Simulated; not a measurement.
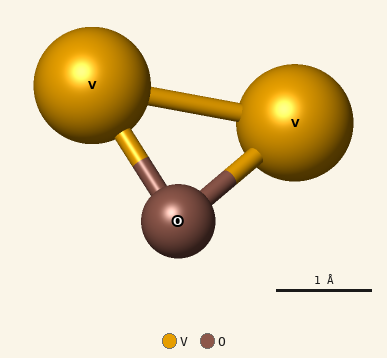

The structure as given in the input (ball-and-stick view, seen at a tilt). Sticks mark near contacts.

# Molecular dynamics, with input and output: V2O (charge +1)

V2O, charge +1, multiplicity 2, computed with UKS BLYP/6-31G*.

The geometry comes from this level: PBE-D4/def2-TZVP.

What the program printed:
```
Functional definition: BLYP
  name "BLYP"
  cite "Becke, Phys. Rev. A 38, 3098 (1988) doi:10.1103/PhysRevA.38.3098"
  cite "Lee, Yang & Parr, Phys. Rev. B 37, 785 (1988) doi:10.1103/PhysRevB.37.785"
  parameter beta = 0.0042
  parameter a = 0.04918
  parameter b = 0.132
  parameter c = 0.2533
  parameter d = 0.349
  exchange = b88_x(beta = beta)
  correlation = lyp_c(a = a, b = b, c = c, d = d)
these checks for a lower state are left out or cut short: starts
987 factors; their error is unknown
mean field evaluation 1: about -53372.0804 eV, gradient 1.0e2 eV
mean field evaluation 2: about -52651.4385 eV, gradient 3.4e2 eV
mean field evaluation 4: about -53182.7059 eV, gradient 2.1e2 eV
mean field evaluation 8: about -53410.5645 eV, gradient 1.3e1 eV
mean field evaluation 16: about -53411.7629 eV, gradient 4.9e-1 eV
mean field evaluation 32: about -53411.8563 eV, gradient 6.2e-5 eV
mean field -53411.85634809 eV, -1962.8495169356 hartree, gradient 3.7e-6 eV, S^2 2.300059; 0 other end points of the search recorded, 0 dependent functions left out
the calculation of the forces begins
reference -53411.85662802 eV, -1962.8495272231 hartree; 27, 26 occupied and 60, 61 virtual orbitals, 987 factors
md step     0: t =     0.00 fs  T =   700.0 K  F+E_penalty+E_count = -53411.85634809 eV  E_kin = 0.090482 eV  conserved = -53411.76586609 eV  (188 SCF iters)
these checks for a lower state are left out or cut short: starts, cluster_reference, orbital_swaps, neighbouring_geometries, increment
987 factors; their error is unknown
mean field -53411.86236012 eV, -1962.8497378736 hartree, gradient 9.5e-6 eV, S^2 2.302986; 0 other end points of the search recorded, 0 dependent functions left out
[... from here on the field's lines of each further geometry are left out, up to the last ...]
md step     1: t =     0.50 fs  T =   746.5 K  F+E_penalty+E_count = -53411.86236012 eV  E_kin = 0.096490 eV  conserved = -53411.76587020 eV  (73 SCF iters)
md step     2: t =     1.00 fs  T =   787.6 K  F+E_penalty+E_count = -53411.86767925 eV  E_kin = 0.101806 eV  conserved = -53411.76587257 eV  (73 SCF iters)
md step     3: t =     1.50 fs  T =   823.0 K  F+E_penalty+E_count = -53411.87225774 eV  E_kin = 0.106383 eV  conserved = -53411.76587377 eV  (72 SCF iters)
md step     4: t =     2.00 fs  T =   852.5 K  F+E_penalty+E_count = -53411.87607305 eV  E_kin = 0.110197 eV  conserved = -53411.76587284 eV  (73 SCF iters)
md step     5: t =     2.50 fs  T =   876.2 K  F+E_penalty+E_count = -53411.87912958 eV  E_kin = 0.113252 eV  conserved = -53411.76587041 eV  (72 SCF iters)
md step     6: t =     3.00 fs  T =   894.1 K  F+E_penalty+E_count = -53411.88145418 eV  E_kin = 0.115576 eV  conserved = -53411.76586630 eV  (74 SCF iters)
md step     7: t =     3.50 fs  T =   906.8 K  F+E_penalty+E_count = -53411.88309559 eV  E_kin = 0.117216 eV  conserved = -53411.76586151 eV  (74 SCF iters)
md step     8: t =     4.00 fs  T =   914.7 K  F+E_penalty+E_count = -53411.88411916 eV  E_kin = 0.118237 eV  conserved = -53411.76585583 eV  (78 SCF iters)
md step     9: t =     4.50 fs  T =   918.5 K  F+E_penalty+E_count = -53411.88460546 eV  E_kin = 0.118719 eV  conserved = -53411.76584950 eV  (72 SCF iters)
md step    10: t =     5.00 fs  T =   918.7 K  F+E_penalty+E_count = -53411.88464644 eV  E_kin = 0.118755 eV  conserved = -53411.76584266 eV  (78 SCF iters)
md step    11: t =     5.50 fs  T =   916.3 K  F+E_penalty+E_count = -53411.88434247 eV  E_kin = 0.118444 eV  conserved = -53411.76583553 eV  (76 SCF iters)
md step    12: t =     6.00 fs  T =   912.1 K  F+E_penalty+E_count = -53411.88379873 eV  E_kin = 0.117893 eV  conserved = -53411.76582800 eV  (78 SCF iters)
md step    13: t =     6.50 fs  T =   906.8 K  F+E_penalty+E_count = -53411.88312347 eV  E_kin = 0.117207 eV  conserved = -53411.76582087 eV  (77 SCF iters)
md step    14: t =     7.00 fs  T =   901.2 K  F+E_penalty+E_count = -53411.88242330 eV  E_kin = 0.116495 eV  conserved = -53411.76581401 eV  (78 SCF iters)
the calculation of the forces begins
reference -53411.88208298 eV, -1962.8504626754 hartree; 27, 26 occupied and 60, 61 virtual orbitals, 987 factors
these checks for a lower state are left out or cut short: starts
987 factors; their error is unknown
mean field -53411.88180185 eV, -1962.8504523442 hartree, gradient 6.0e-6 eV, S^2 2.319576; 0 other end points of the search recorded, 0 dependent functions left out
the calculation of the forces begins
reference -53411.88208298 eV, -1962.8504626754 hartree; 27, 26 occupied and 60, 61 virtual orbitals, 987 factors
md step    15: t =     7.50 fs  T =   896.3 K  F+E_penalty+E_count = -53411.88180185 eV  E_kin = 0.115859 eV  conserved = -53411.76580756 eV  (45 SCF iters)
```

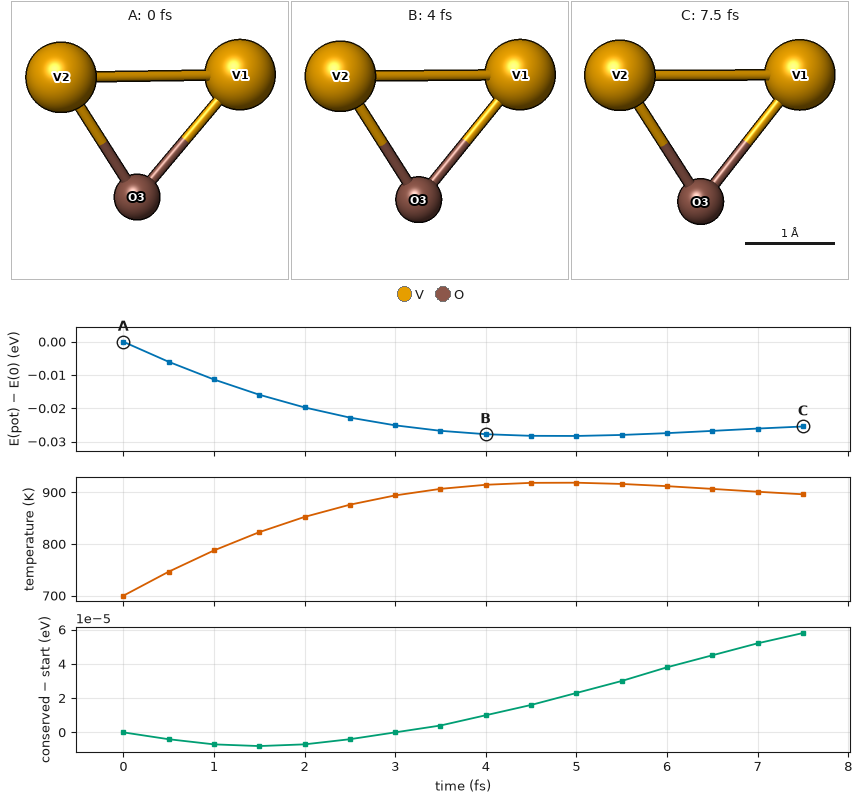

Frames of the molecular dynamics (ball-and-stick, seen at a tilt) above the curves, on which the letters mark them. The trajectory kept here has 16 frames over 7.5 fs. The temperature starts at 700 K, ranges from 700 to 919 K and averages 911 K over the second half. The potential energy ends 0.025 eV below its first value. The conserved quantity stays within 6.6e-05 eV. After an unweighted best fit of the last frame on the first, the root-mean-square displacement is 0.04 Å.

```
Total energy: -53411.88208298 eV, -1962.8504626754 hartree
Atom 0 at     2.014158     0.028728    -1.818785 Å, force    -0.279896     0.259045     1.795110 eV/Å
Atom 1 at     0.361645     0.010717    -0.293973 Å, force     0.783481     0.083960    -0.280692 eV/Å
Atom 2 at     2.130781     0.355657    -0.016843 Å, force    -0.503584    -0.343005    -1.514418 eV/Å
Dipole moment:    -0.465765    -0.160236    -0.480037 e Å
Checks for a lower state left out: starts
```

Trajectory as extended XYZ (Å, eV, eV/Å), 16 frames, from step=0 to step=15:
```
3
Properties=species:S:1:pos:R:3:forces:R:3 step=0 time_fs=0.0 energy=-53411.85635 temperature=700.0
V     2.0137    0.0282   -1.8214   -0.3925   0.1039   0.9963
V     0.3852    0.0153   -0.2905   -0.9242  -0.2576  -0.5986
O     2.0573    0.3428   -0.0196    1.3166   0.1537  -0.3977
3
Properties=species:S:1:pos:R:3:forces:R:3 step=1 time_fs=0.5 energy=-53411.86236 temperature=746.5
V     2.0139    0.0282   -1.8216   -0.3875   0.1166   1.0661
V     0.3837    0.0150   -0.2906   -0.7786  -0.2287  -0.5731
O     2.0616    0.3437   -0.0185    1.1662   0.1121  -0.4931
3
Properties=species:S:1:pos:R:3:forces:R:3 step=2 time_fs=1.0 energy=-53411.86768 temperature=787.6
V     2.0140    0.0282   -1.8219   -0.3821   0.1293   1.1353
V     0.3821    0.0147   -0.2907   -0.6344  -0.2001  -0.5475
O     2.0661    0.3447   -0.0175    1.0165   0.0708  -0.5878
3
Properties=species:S:1:pos:R:3:forces:R:3 step=3 time_fs=1.5 energy=-53411.87226 temperature=823.0
V     2.0141    0.0282   -1.8220   -0.3762   0.1419   1.2033
V     0.3806    0.0144   -0.2908   -0.4926  -0.1719  -0.5221
O     2.0707    0.3456   -0.0165    0.8688   0.0300  -0.6812
3
Properties=species:S:1:pos:R:3:forces:R:3 step=4 time_fs=2.0 energy=-53411.87607 temperature=852.5
V     2.0142    0.0282   -1.8221   -0.3698   0.1543   1.2697
V     0.3790    0.0141   -0.2910   -0.3542  -0.1444  -0.4971
O     2.0755    0.3465   -0.0157    0.7239  -0.0100  -0.7726
3
Properties=species:S:1:pos:R:3:forces:R:3 step=5 time_fs=2.5 energy=-53411.87913 temperature=876.2
V     2.0143    0.0282   -1.8222   -0.3629   0.1664   1.3341
V     0.3774    0.0138   -0.2911   -0.2200  -0.1176  -0.4726
O     2.0804    0.3475   -0.0150    0.5829  -0.0488  -0.8615
3
Properties=species:S:1:pos:R:3:forces:R:3 step=6 time_fs=3.0 energy=-53411.88145 temperature=894.1
V     2.0143    0.0282   -1.8222   -0.3557   0.1782   1.3961
V     0.3757    0.0135   -0.2913   -0.0908  -0.0918  -0.4488
O     2.0853    0.3484   -0.0144    0.4464  -0.0864  -0.9473
3
Properties=species:S:1:pos:R:3:forces:R:3 step=7 time_fs=3.5 energy=-53411.88310 temperature=906.8
V     2.0144    0.0282   -1.8221   -0.3481   0.1896   1.4554
V     0.3741    0.0132   -0.2916    0.0329  -0.0671  -0.4258
O     2.0903    0.3493   -0.0139    0.3152  -0.1226  -1.0296
3
Properties=species:S:1:pos:R:3:forces:R:3 step=8 time_fs=4.0 energy=-53411.88412 temperature=914.7
V     2.0144    0.0282   -1.8220   -0.3401   0.2006   1.5116
V     0.3725    0.0129   -0.2918    0.1505  -0.0435  -0.4038
O     2.0954    0.3503   -0.0136    0.1896  -0.1570  -1.1078
3
Properties=species:S:1:pos:R:3:forces:R:3 step=9 time_fs=4.5 energy=-53411.88460 temperature=918.5
V     2.0144    0.0283   -1.8217   -0.3319   0.2110   1.5644
V     0.3709    0.0126   -0.2921    0.2617  -0.0212  -0.3827
O     2.1005    0.3511   -0.0135    0.0702  -0.1897  -1.1817
3
Properties=species:S:1:pos:R:3:forces:R:3 step=10 time_fs=5.0 energy=-53411.88465 temperature=918.7
V     2.0144    0.0283   -1.8214   -0.3235   0.2208   1.6136
V     0.3693    0.0123   -0.2923    0.3662  -0.0002  -0.3628
O     2.1056    0.3520   -0.0136   -0.0427  -0.2205  -1.2508
3
Properties=species:S:1:pos:R:3:forces:R:3 step=11 time_fs=5.5 energy=-53411.88434 temperature=916.3
V     2.0144    0.0284   -1.8211   -0.3148   0.2299   1.6587
V     0.3677    0.0120   -0.2926    0.4638   0.0194  -0.3439
O     2.1107    0.3528   -0.0138   -0.1489  -0.2493  -1.3148
3
Properties=species:S:1:pos:R:3:forces:R:3 step=12 time_fs=6.0 energy=-53411.88380 temperature=912.1
V     2.0143    0.0284   -1.8206   -0.3061   0.2384   1.6997
V     0.3662    0.0117   -0.2929    0.5543   0.0376  -0.3263
O     2.1158    0.3536   -0.0143   -0.2482  -0.2760  -1.3734
3
Properties=species:S:1:pos:R:3:forces:R:3 step=13 time_fs=6.5 energy=-53411.88312 temperature=906.8
V     2.0143    0.0285   -1.8201   -0.2973   0.2461   1.7363
V     0.3646    0.0113   -0.2933    0.6378   0.0545  -0.3099
O     2.1209    0.3543   -0.0149   -0.3404  -0.3005  -1.4264
3
Properties=species:S:1:pos:R:3:forces:R:3 step=14 time_fs=7.0 energy=-53411.88242 temperature=901.2
V     2.0142    0.0286   -1.8195   -0.2886   0.2530   1.7681
V     0.3631    0.0110   -0.2936    0.7141   0.0699  -0.2947
O     2.1259    0.3550   -0.0158   -0.4256  -0.3229  -1.4735
3
Properties=species:S:1:pos:R:3:forces:R:3 step=15 time_fs=7.5 energy=-53411.88180 temperature=896.3
V     2.0142    0.0287   -1.8188   -0.2799   0.2590   1.7951
V     0.3616    0.0107   -0.2940    0.7835   0.0840  -0.2807
O     2.1308    0.3557   -0.0168   -0.5036  -0.3430  -1.5144
```

The run was set up as follows.

Input:
```yaml
crystal:
  periodic: [false, false, false]
  atoms:
    - {symbol: V, position_ang: [2.013708, 0.028210, -1.821379]}
    - {symbol: V, position_ang: [0.385164, 0.015265, -0.290509]}
    - {symbol: O, position_ang: [2.057328, 0.342825, -0.019613]}
basis:
  gaussian: {orbitals: "6-31G*"}
total_charge: 1
magnetization: {spin_polarized: true, initial_magnetization: 1}
hamiltonian: {xc: {name: BLYP}}
md: {timestep: 0.5 fs, n_steps: 15, ensemble: nvt_nose_hoover, temperature: 700, initial_velocities: maxwell_boltzmann, seed: 683}
scf: {omitted_lower_state_checks: [starts]}
```

Command:
```bash
dft run in.yaml --threads 4 --pin off --events-out ev --progress --plain --max-ram 3916MiB
```

Summary:

```csv
quantity,value
outcome,finished
mean temperature over the second half,911 K
trajectory,"15 steps, 7.5 fs"
ensemble,nvt_nose_hoover
temperature in the input,700 K
time step,0.5 fs
potential energy (last step),−53411.8821 eV
⟨S²⟩ (last step),2.320
SCF solution under orbital rotations (last step),stable
largest force (length of the vector) (last step),1.835 eV/Å
hardware,"4 threads of Arm Neoverse V2, 23 GiB of memory available, shared host"
wall time,49 s (CPU time 3.1 min)
peak memory,0.22 GiB
```

Remarks:

⟨S²⟩ is 2.32 against 0.75 for a pure state: the solution is spin-contaminated. So short a trajectory is not equilibrated. The mean temperature stays far from the 700 K of the thermostat over the second half: the run isn't equilibrated.
